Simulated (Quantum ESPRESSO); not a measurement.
# SiC (Moissanite 3C): potentials for phonons

Wanted: the same phonon run on SiC (Moissanite 3C) at several levels.

Calculated with Quantum ESPRESSO 7.5; DFT LDA, scalar-relativistic, plane waves, PseudoDojo norm-conserving pseudopotentials.

Experimental background.

For SiC, 3C polytype (zincblende) (single crystals from silicon oxide and carbon black reaction at 2800 K, annealed in air), “On melting of silicon carbide under pressure” (2012, arxiv:1210.3244) quotes earlier work: lattice constant a (a of cubic 3C-SiC starting crystals) 4.357 Å [Starting-material characterisation; no method, uncertainty or temperature given].

“Insight into the structural, elastic and electronic properties of a new orthorhombic 6O-SiC polytype” (2020, pmc:7200658) quotes from earlier work for SiC, cubic 3C zincblende (literature value): band gap (indirect gap) 2.4 eV [literature value; measurement temperature and method not stated]; Raman mode (TO) 796 cm⁻¹ at 300 K [natural crystal in rock pores].

For SiC, 3C (beta, cubic zinc blende) (literature average; scatter up to 0.2), “Infrared properties of SiC particles” (1999, arxiv:astro-ph/9903031) quotes earlier work: ε∞ (high-frequency dielectric constant) 6.49 [average of published experimental values; polytype label garbled in the row, 3C inferred …].

For SiC, 3C (zinc blende) (high-purity CVD 3C-SiC wafer, 292 K), “Optical properties of silicon carbide for astrophysical applications I. New laboratory infrared reflectance spectra and optical constants” (2008, arxiv:0803.1210) gives, by FTIR reflectance, classical dispersion analysis: infrared mode (TO at Gamma) about 797.5 cm⁻¹ [TO position from reflectance band and dispersion fit; imperfect surface polish].

Report form: the programs' logs are mostly left out.

## 1. Starting point

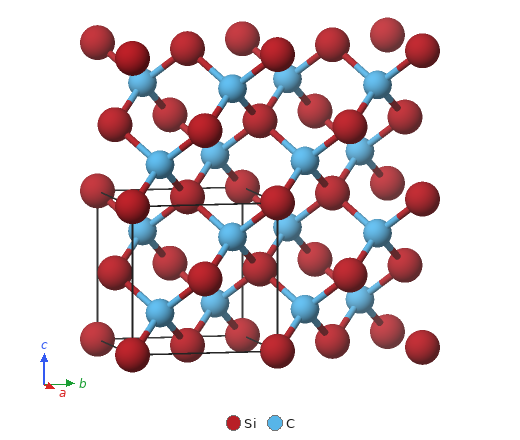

The cell as given, slightly off an axis (silicon red, carbon blue). 1×2×2 cells are drawn. This picture shows the conventional cell, with its axes. Bonds to atoms that aren't drawn are left out. Some periodic images of atoms are drawn too.

## 2. A probe with smearing

Before anything dear is run, a loose run with smearing shows whether this is a metal and how far the cell is from rest.

The input, probe.in:

```
&control
   calculation = 'scf'
   prefix = 'x'
   outdir = './tmp'
   pseudo_dir = './pseudo'
   tprnfor = .true.
   tstress = .true.
   verbosity = 'high'
/
&system
   ibrav = 0
   nat = 2
   ntyp = 2
   ecutwfc = 82.0
   occupations = 'smearing'
   smearing = 'gaussian'
   degauss = 0.01
/
&electrons
   conv_thr = 1.0d-07
   mixing_beta = 0.7
   electron_maxstep = 100
/
ATOMIC_SPECIES
 Si     28.0850  Si.upf
 C      12.0110  C.upf
CELL_PARAMETERS angstrom
     0.000000000    2.179000000    2.179000000
     2.179000000    0.000000000    2.179000000
     2.179000000    2.179000000    0.000000000
ATOMIC_POSITIONS crystal
 Si     0.000000000   0.000000000   0.000000000
 C      0.250000000   0.250000000   0.250000000
K_POINTS automatic
 8 8 8 0 0 0
```

Command:

```bash
$ OMP_NUM_THREADS=1 mpirun -n 4 pw.x -nk 4 -in probe.in > probe.out
```

Wall time 2.5 s (4 MPI ranks of Arm Neoverse V1, shared host); 9.9 s of CPU time.

Numbers from this step:

```yaml
volume_per_atom: 10.35 Å³
pressure: -4.99 GPa
gap_on_the_k_mesh: 1.327 eV
```

A gap of 1.3 eV opens on this mesh, so the crystal is taken as an insulator; the start stands at -5.0 GPa.

## 3. Relaxing the cell and atoms

The relaxation runs at a cutoff a fifth above that of the response, since stress converges more slowly with the basis than frequencies do. Forces and stress are brought to rest with tight thresholds.

The input, relax.in:

```
&control
   calculation = 'vc-relax'
   prefix = 'x'
   outdir = './tmp'
   pseudo_dir = './pseudo'
   tprnfor = .true.
   tstress = .true.
   forc_conv_thr = 2.0d-05
   etot_conv_thr = 1.0d-07
   nstep = 40
/
&system
   ibrav = 0
   nat = 2
   ntyp = 2
   ecutwfc = 98
   occupations = 'fixed'
   nbnd = 6
/
&electrons
   conv_thr = 1.0d-11
   mixing_beta = 0.7
   electron_maxstep = 100
/
&ions
/
&cell
   press_conv_thr = 0.2
/
ATOMIC_SPECIES
 Si     28.0850  Si.upf
 C      12.0110  C.upf
CELL_PARAMETERS angstrom
     0.000000000    2.179000000    2.179000000
     2.179000000    0.000000000    2.179000000
     2.179000000    2.179000000    0.000000000
ATOMIC_POSITIONS crystal
 Si     0.000000000   0.000000000   0.000000000
 C      0.250000000   0.250000000   0.250000000
K_POINTS automatic
 10 10 10 0 0 0
```

Command:

```bash
$ OMP_NUM_THREADS=1 mpirun -n 4 pw.x -nk 4 -in relax.in > relax.out
```

It took 22 s on 4 MPI ranks; 87 s of CPU time.

The steps of the relaxation:

| step | energy less that of the first step (eV) | largest force (eV/Å) | pressure (GPa) | volume (Å³) |
| --- | --- | --- | --- | --- |
| 1 | 0.0000 | 0.0000 | -4.89 | 20.69 |
| 2 | -0.0070 | 0.0000 | 0.61 | 20.18 |
| 3 | -0.0071 | 0.0000 | -0.02 | 20.24 |
| 4 | -0.0071 | 0.0000 | 0.00 | 20.23 |
| 5 | -0.0071 | 0.0000 | 0.00 | 20.23 |

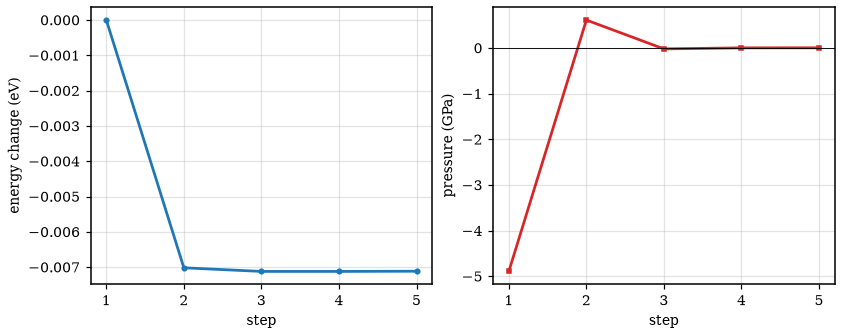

Energy and pressure along the relaxation.

| conventional cell, symmetrised | before | after | change |
| --- | --- | --- | --- |
| a (Å) | 4.358 | 4.326 | -0.7 % |
| b (Å) | 4.358 | 4.326 | -0.7 % |
| c (Å) | 4.358 | 4.326 | -0.7 % |
| volume (Å³/atom) | 10.35 | 10.12 | -2.2 % |

Final coordinates:

```
CELL_PARAMETERS angstrom
0.00000 2.16279 2.16279
2.16279 0.00000 2.16279
2.16279 2.16279 0.00000
ATOMIC_POSITIONS crystal
Si 0.00000 0.00000 0.00000
C 0.25000 0.25000 0.25000
```

The last row of the table of steps is pw.x's closing run on a basis chosen anew for the final cell, so its energy can jump.

Numbers from this step:

| Quantity | Value |
| --- | --- |
| volume per atom | 10.12 Å³ |
| pressure | 0.004 GPa |
| gap on the k-mesh | 1.311 eV |

The volume changes by -2.2 % from the cell with which this run began.

## 4. Self-consistent run for the response

Perturbation theory inherits every error of the wavefunctions, so the threshold is set near the limit of the arithmetic. With a gap, occupations are fixed, which also allows the response to an electric field.

The input, scf.in:

```
&control
   calculation = 'scf'
   prefix = 'x'
   outdir = './tmp'
   pseudo_dir = './pseudo'
   tprnfor = .true.
   tstress = .true.
/
&system
   ibrav = 0
   nat = 2
   ntyp = 2
   ecutwfc = 82.0
   occupations = 'fixed'
   nbnd = 6
/
&electrons
   conv_thr = 1.0d-12
   mixing_beta = 0.7
   electron_maxstep = 100
/
ATOMIC_SPECIES
 Si     28.0850  Si.upf
 C      12.0110  C.upf
CELL_PARAMETERS angstrom
     0.000000000    2.162793319    2.162793319
     2.162793319    0.000000000    2.162793319
     2.162793319    2.162793319    0.000000000
ATOMIC_POSITIONS crystal
 Si     0.000000000   0.000000000   0.000000000
 C      0.250000000   0.250000000   0.250000000
K_POINTS automatic
 10 10 10 0 0 0
```

Command:

```bash
$ OMP_NUM_THREADS=1 mpirun -n 4 pw.x -nk 4 -in scf.in > scf.out
```

It took 6 s on 4 MPI ranks; 24 s of CPU time.

Read from the output:

| Item | Value |
| --- | --- |
| pressure | -0.06900 GPa |
| gap on the k-mesh | 1.310 eV |

The cell stands at -0.069 GPa, close enough for phonons.

## 5. Zone-centre response

At q = 0 one unit cell holds all displacements; symmetry groups them into irreducible representations that are solved one by one. The response to a field gives ε∞ and the Born charges, which polar modes need.

The input, ph.in:

```
phonons
&inputph
   prefix = 'x'
   outdir = './tmp'
   fildyn = 'g.dyn'
   tr2_ph = 1.0d-18
   epsil = .true.
/
0.000000000000 0.000000000000 0.000000000000
```

Command:

```bash
$ OMP_NUM_THREADS=1 mpirun -n 4 ph.x -nk 4 -in ph.in > ph.out
```

It took 41 s on 4 MPI ranks; 2.7 min of CPU time.

Numbers from this step:

```yaml
miss_of_the_charge_sum_rule: 0.007370 e
largest_acoustic_frequency_at_the_zone_centre_before_the_sum_rule: 0.72 cm⁻¹
highest_optical_zone_centre_mode_no_lo_to_term: 798.1 cm⁻¹
lowest_optical_zone_centre_mode: 798.1 cm⁻¹
mean_high_frequency_dielectric_constant: 6.908
largest_born_charge_in_size_third_of_the_trace: 2.728 e
```

Born charge (rows field, columns displacement), before the sum rule (e), principal values of the symmetric part by kind of site:

```csv
atom,atoms with these values,low,middle,high,mean
Si1,1,2.72,2.72,2.72,2.72
C2,1,-2.73,-2.73,-2.73,-2.73
```

In full for Si1:

```
2.72 0.00 0.00
0.00 2.72 0.00
0.00 0.00 2.72
```

High-frequency dielectric tensor:

```
6.91 0.00 0.00
0.00 6.91 0.00
0.00 0.00 6.91
```

The acoustic modes at Γ come out as far as 0.7 cm⁻¹ from zero, where they should vanish, a small numerical error; the Born charges miss their sum rule by 0.0074 e, which is good.

## 6. Zone-centre analysis

A rigid shift of the crystal must cost nothing, but grids and finite bases break this; the acoustic sum rule is imposed before the matrix is diagonalised again. With Born charges the intensities follow, and the static dielectric tensor.

The input, dynmat.in:

```
&input
   fildyn = 'g.dyn'
   asr = 'simple'
   fileig = 'dynmat.eig'
   lperm = .true.
/
```

Command:

```bash
$ dynmat.x -in dynmat.in > dynmat.out
```

Wall time 0.45 s (1 thread).

This step gave:

```yaml
mean_static_dielectric_constant: 10.27
```

Unit eigenvectors of the mass-weighted matrix after the sum rule; no LO-TO term. The modes at Γ (shares of kinetic energy by element, %):

| mode | frequency (cm⁻¹) | symmetry | Si % | C % |
| --- | --- | --- | --- | --- |
| 1 | 0.0 | acoustic | 70 | 30 |
| 2 | 0.0 | acoustic | 70 | 30 |
| 3 | 0.0 | acoustic | 70 | 30 |
| 4 | 798.1 | T2 | 30 | 70 |
| 5 | 798.1 | T2 | 30 | 70 |
| 6 | 798.1 | T2 | 30 | 70 |

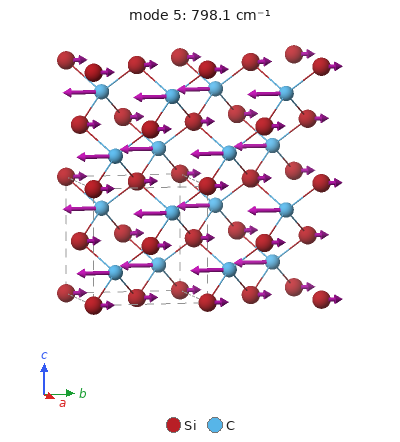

Displacement patterns of mode 5 at Γ; arrows are exaggerated. Bonds to atoms that aren't drawn are left out. 1×2×2 conventional cells are drawn. Some periodic images of atoms are drawn too.

Degenerate modes summed, no LO-TO term. Infrared lines, with heights relative to the strongest:

```csv
position (cm⁻¹),lines merged,label,"IR intensity, relative"
798,3,T2,100
```

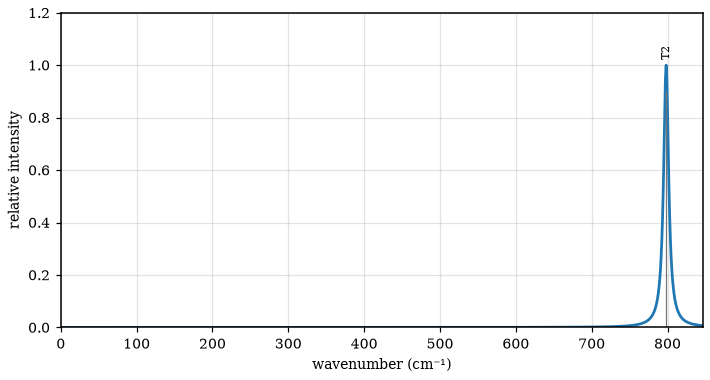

The infrared spectrum, broadened with Lorentzians of width 8 cm⁻¹; bars mark the lines.

Static dielectric tensor (ions relaxed, fixed cell):

```
10.27  0.00  0.00
 0.00 10.27  0.00
 0.00  0.00 10.27
```

The rule moves no optical mode by more than 0.1 cm⁻¹.

## 7. The LO-TO splitting (1 0 0)

A longitudinal polar mode sets up a macroscopic field that stiffens it; the term hangs on the direction from which q goes to zero.

The input, dynmat.in:

```
&input
   fildyn = 'g.dyn'
   asr = 'simple'
   fileig = 'dynmat.eig'
   q(1) = 1.0
   q(2) = 0.0
   q(3) = 0.0
/
```

Command:

```bash
$ dynmat.x -in dynmat.in > dynmat.out
```

Elapsed: 0.45 s, on 1 thread.

Read from the output:

* highest mode moved by the LO-TO term: 973.4 cm⁻¹

Zone-centre frequencies as printed; negative means imaginary. Modes:

```csv
mode,frequency (cm⁻¹)
1,0
2,0
3,0
4,798.1
5,798.1
6,973.4
```

The field moves one mode, from 798 to 973 cm⁻¹; the others stay.

## 8. Relaxation, LDA, GBRV ultrasoft

Each level has its own equilibrium cell, and frequencies belong to that cell.

The potential files change with the level, under the same file names as before.

This step: DFT LDA, scalar-relativistic, plane waves, GBRV ultrasoft pseudopotentials (Quantum ESPRESSO 7.5).

Changes to relax.in since step 3:

```diff
@@ -15,3 +15,4 @@
    ntyp = 2
-   ecutwfc = 98
+   ecutwfc = 54
+   ecutrho = 324.0
    occupations = 'fixed'
@@ -33,5 +34,5 @@
 CELL_PARAMETERS angstrom
-     0.000000000    2.179000000    2.179000000
-     2.179000000    0.000000000    2.179000000
-     2.179000000    2.179000000    0.000000000
+     0.000000000    2.162793319    2.162793319
+     2.162793319    0.000000000    2.162793319
+     2.162793319    2.162793319    0.000000000
 ATOMIC_POSITIONS crystal
```

Command:

```bash
$ OMP_NUM_THREADS=1 mpirun -n 4 pw.x -nk 4 -in relax.in > relax.out
```

Run time: 8.5 s. Hardware: 4 MPI ranks; 34 s of CPU time.

Little changed from the start: no atom moved by 0.005 Å and no cell edge by 0.1 %.

Numbers from this step:

| Item | Value |
| --- | --- |
| volume per atom | 10.14 Å³ |
| pressure | 0 GPa |
| gap on the k-mesh | 1.301 eV |

The volume changes by +0.2 % from the cell with which this run began.

## 9. Self-consistent run for the response, LDA, GBRV ultrasoft

Changes to scf.in since step 4:

```diff
@@ -12,3 +12,4 @@
    ntyp = 2
-   ecutwfc = 82.0
+   ecutwfc = 45.0
+   ecutrho = 270.0
    occupations = 'fixed'
@@ -25,5 +26,5 @@
 CELL_PARAMETERS angstrom
-     0.000000000    2.162793319    2.162793319
-     2.162793319    0.000000000    2.162793319
-     2.162793319    2.162793319    0.000000000
+     0.000000000    2.164425030    2.164425030
+     2.164425030    0.000000000    2.164425030
+     2.164425030    2.164425030    0.000000000
 ATOMIC_POSITIONS crystal
```

Command:

```bash
$ OMP_NUM_THREADS=1 mpirun -n 4 pw.x -nk 4 -in scf.in > scf.out
```

It took 2.3 s on 4 MPI ranks; 8.8 s of CPU time.

This step gave:

```
pressure : -0.1050 GPa
```

## 10. Linear response at Γ, LDA, GBRV ultrasoft

It starts from a fresh copy of the ground state of step 9.

ph.in is that of step 5.

Command:

```bash
$ OMP_NUM_THREADS=1 mpirun -n 4 ph.x -nk 4 -in ph.in > ph.out
```

Run time: 16 s. Hardware: 4 MPI ranks; 65 s of CPU time.

This step gave:

| Item | Value |
| --- | --- |
| miss of the charge sum rule | 0.008430 e |
| largest acoustic frequency at the zone centre before the sum rule | -6.45 cm⁻¹ |
| mean high-frequency dielectric constant | 6.955 |
| largest Born charge in size (third of the trace) | 2.736 e |

Born charge (rows field, columns displacement), before the sum rule (e), principal values of the symmetric part by kind of site:

```csv
atom,atoms with these values,low,middle,high,mean
Si1,1,2.73,2.73,2.73,2.73
C2,1,-2.74,-2.74,-2.74,-2.74
```

In full for C2:

```
-2.74  0.00  0.00
 0.00 -2.74  0.00
 0.00  0.00 -2.74
```

The acoustic modes at Γ come out as far as 6.5 cm⁻¹ from zero, where they should vanish, a small numerical error; the Born charges miss their sum rule by 0.0084 e, which is good.

## 11. Modes with the sum rule, LDA, GBRV ultrasoft

The input, dynmat.in:

```
&input
   fildyn = 'g.dyn'
   asr = 'simple'
   fileig = 'dynmat.eig'
   lperm = .true.
/
```

Command:

```bash
$ dynmat.x -in dynmat.in > dynmat.out
```

The job ended after 0.45 s (1 thread).

Read from the output:

```yaml
highest_optical_zone_centre_mode_no_lo_to_term: 798.2 cm⁻¹
lowest_optical_zone_centre_mode: 798.2 cm⁻¹
mean_static_dielectric_constant: 10.33
```

Unit eigenvectors of the mass-weighted matrix after the sum rule; no LO-TO term. The modes at Γ (shares of kinetic energy by element, %):

```csv
mode,frequency (cm⁻¹),symmetry,Si %,C %
1,0.0,acoustic,70,30
2,0.0,acoustic,70,30
3,0.0,acoustic,70,30
4,798.2,T2,30,70
5,798.2,T2,30,70
6,798.2,T2,30,70
```

With LDA and GBRV ultrasoft the highest optical mode lies at 798 cm⁻¹, +0.0 % from the first level, in a cell 0.2 % larger.

## 12. Modes along a direction of q (0 0 1)

The input, dynmat.in:

```
&input
   fildyn = 'g.dyn'
   asr = 'simple'
   fileig = 'dynmat.eig'
   q(1) = 0.0
   q(2) = 0.0
   q(3) = 1.0
/
```

Command:

```bash
$ dynmat.x -in dynmat.in > dynmat.out
```

The job ended after 0.45 s (1 thread).

Read from the output:

- highest mode moved by the LO-TO term: 973.0 cm⁻¹

Zone-centre frequencies as printed; negative means imaginary. Modes:

```csv
mode,frequency (cm⁻¹)
1,0
2,0
3,0
4,798.2
5,798.2
6,973
```

The field moves one mode, from 798 to 973 cm⁻¹; the others stay.

## 13. All levels side by side

Simple sum rule. Levels:

```
functional                  potentials  ecutwfc (Ry)    k mesh  volume (Å³/atom)  pressure (GPa)  gap (eV)  optical mode 1 (cm⁻¹)  optical mode 2 (cm⁻¹)  optical mode 3 (cm⁻¹)  mean ε∞  CPU time (s)
       LDA  PseudoDojo norm-conserving            82  10x10x10             10.12           -0.07      1.31                  798.1                  798.1                  798.1    6.908         186.5
       LDA              GBRV ultrasoft            45  10x10x10             10.14           -0.11     1.301                  798.2                  798.2                  798.2    6.955            74
```

## 14. Summary of results

```yaml
space_group_after_relaxation: F-43m
volume_per_atom: 10.1 Å³
gap_on_the_k_mesh: 1.31 eV
highest_optical_zone_centre_mode_no_lo_to_term: 798.1 cm⁻¹
highest_mode_moved_by_the_lo_to_term: 973.4 cm⁻¹
mean_high_frequency_dielectric_constant: 6.91
largest_born_charge_in_size_third_of_the_trace: 2.73 e
mean_static_dielectric_constant: 10.3
imaginary_optical_modes_at_the_zone_centre_first_level_no_q_mesh_in_this_session: none
highest_listed_optical_mode_lda_with_pseudodojo_nc: 798.1 cm⁻¹
highest_listed_optical_mode_lda_with_gbrv_ultrasoft: 798.2 cm⁻¹
```

**Reading.** Counted from their means, the levels span 0.2 % in volume and 0.0 % in the highest listed mode, with one functional throughout. Left out of this account: PBE with PseudoDojo NC, since it is gradient-corrected and no frozen-mode check or second program bears its response out. What is said of the levels holds for those shown. At the LDA level the optical modes of SiC (Moissanite 3C) at the zone centre (no LO-TO term) lie at 798 cm⁻¹. Along the directions run, the highest mode that the macroscopic field moves lies at 973 cm⁻¹. Lattice motion raises the mean dielectric constant from 6.908 to 10.27. The Lyddane-Sachs-Teller relation holds: (ωLO/ωTO)² is 1.49 and ε₀/ε∞ is 1.49. These are harmonic frequencies at zero temperature: anharmonic shifts and linewidths and thermal expansion are left out. The LDA runs differ in the fit of the correlation energy, Perdew-Zunger in some and Perdew-Wang in others.

Calculation against experiment:

| quantity | measured | LDA PseudoDojo norm-conserving, Quantum ESPRESSO | LDA GBRV ultrasoft, Quantum ESPRESSO |
| --- | --- | --- | --- |
| lattice constant a (Å) | 4.357 | 4.326 (-0.7 %) | 4.329 (-0.6 %) |
| band gap (gap on the k-mesh) (eV) | 2.4 | 1.31 (-1.09 eV) | 1.30 (-1.10 eV) |
| ε∞ (mean of the tensor) | 6.49 | 6.91 (+6.4 %) | 6.96 (+7.2 %) |
| Raman mode, TO (cm⁻¹) | 796 | 798 (+0.3 %) | 798 (+0.3 %) |
| infrared mode, TO at Gamma (cm⁻¹) | 797.5 | 798 (+0.1 %) | 798 (+0.1 %) |

Measured values from arxiv:1210.3244 (2012), pmc:7200658 (2020), arxiv:astro-ph/9903031 (1999) and arxiv:0803.1210 (2008).

Verdict: The lattice constant a is off by -0.7 % at LDA PseudoDojo norm-conserving, Quantum ESPRESSO: fair agreement. The band gap is off by -1.09 eV at LDA PseudoDojo norm-conserving, Quantum ESPRESSO. Local and semilocal functionals usually give gaps below the measured ones. The computed gap is read on a k-mesh, which can miss the band edges. Zero-point and thermal motion shift the measured gap. The ε∞ is off by +6.4 % at LDA PseudoDojo norm-conserving, Quantum ESPRESSO: good agreement. The Raman mode is off by +0.3 % at LDA PseudoDojo norm-conserving, Quantum ESPRESSO: good agreement. The infrared mode is off by +0.1 % at LDA PseudoDojo norm-conserving, Quantum ESPRESSO: good agreement. The grades are ours: good and fair within 0.7 and 1.5 % for the lattice constant a, 7 and 18 % for the ε∞, 3 and 7 % for the Raman mode and 3 and 7 % for the infrared mode. Zero-point motion and thermal expansion (measured at up to 300 K) are not in the computed lattice constants, Raman mode and infrared mode.

[Host names and launcher messages were left out of these logs when they were recorded.]

[Logs are printed without paths, hosts, clocks, repeated set-up lines and the standing remarks that a program may print on its own settings, such as how far it seeks lower states.]

[Hosts, paths, dates, database ids (printed as entryN), source tags and the programs' standing remarks are cut or masked in the printed files.]
